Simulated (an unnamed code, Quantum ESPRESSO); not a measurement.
## H (I4/mmm): third-order response: the same in the unnamed code

unnamed code; DFT LDA, scalar-relativistic, plane waves, PseudoDojo norm-conserving pseudopotentials.

A second program on the same cell, potentials, cutoff and meshes tests the implementation of the phonon response, not its convergence. Its field response is summed in its own way. Its k mesh is centred on Γ.

The input, input.yaml:

```yaml
crystal:
  lattice:
    - [-1.406386117, 1.406386117, 1.926728586]
    - [1.406386117, -1.406386117, 1.926728586]
    - [1.406386117, 1.406386117, -1.926728586]
  atoms:
    - { symbol: H, position: [0.9000819648, 0.9000819648, 0.0] }
    - { symbol: H, position: [0.0999180352, 0.0999180352, 0.0] }
kpoints:
  mp_grid: { grid: [8, 8, 8] }
hamiltonian:
  xc: lda
  pseudopotentials: { kind: nc, accuracy: standard }
scf:
  occupations: { method: fixed }
output:
  eigenvalues: true
basis:
  ecutwfc: 1006.821
phonons:
  method: dfpt
  dielectric: true
  rigid_motions: translations
  raman: true
```

Launch:

```sh
> dft run input.yaml --threads 2 --pin off --max-ram 4096MiB --backend cpu --events-out ev --progress --plain --runs-dir out
```

Q: Predict the Raman spectrum.

With one main axis (tetragonal system), two principal values must be equal and the third, along that axis, is free. 2 atoms give 3 optical modes at Γ; symmetry groups them and decides which can show, and 2 distinct lines are stronger than 1 % of the strongest. The crystal has an inversion centre, so only even (g) modes are Raman active.

Read from the output:

- sum-rule residual before enforcement: 1.41e-5 eV/Å²
- miss of the charge sum rule: 6.18e-6 e
- mean high-frequency dielectric constant: 2.014

Activity x (w_L - w)^4 (n + 1)/w, 532 nm, 300 K. Raman lines, with heights relative to the strongest:

```csv
position (cm⁻¹),label,"Stokes intensity, strongest 100"
215,Eg,100
4072,A1g,13
```

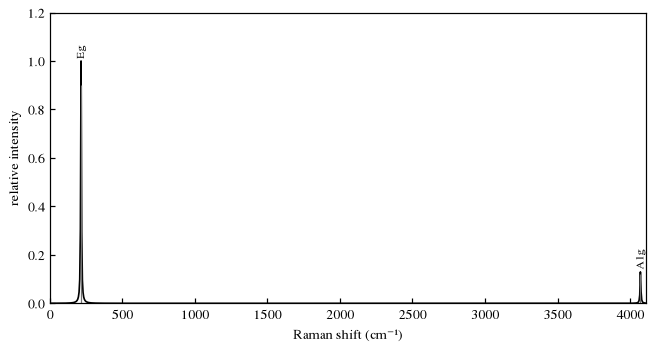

The Raman spectrum, broadened with Lorentzians of width 6 cm⁻¹; bars mark the lines.

The run (unnamed code, DFPT phonons and Raman tensors, LDA, H, 2 atoms, k-mesh 8×8×8, cutoff 1006.8 eV) took 13 s on 2 threads of Intel Xeon Platinum 8559C (Emerald Rapids), shared host.

[Host names and launcher messages were left out of these logs when they were recorded.]

[Logs are printed without paths, hosts, clocks, repeated set-up lines and the standing remarks that a program may print on its own settings, such as how far it seeks lower states.]

[Hosts, paths, dates, database ids (printed as entryN), source tags and the programs' standing remarks are cut or masked in the printed files.]

[This study's Quantum ESPRESSO runs used a patched development version (8.0dev).]
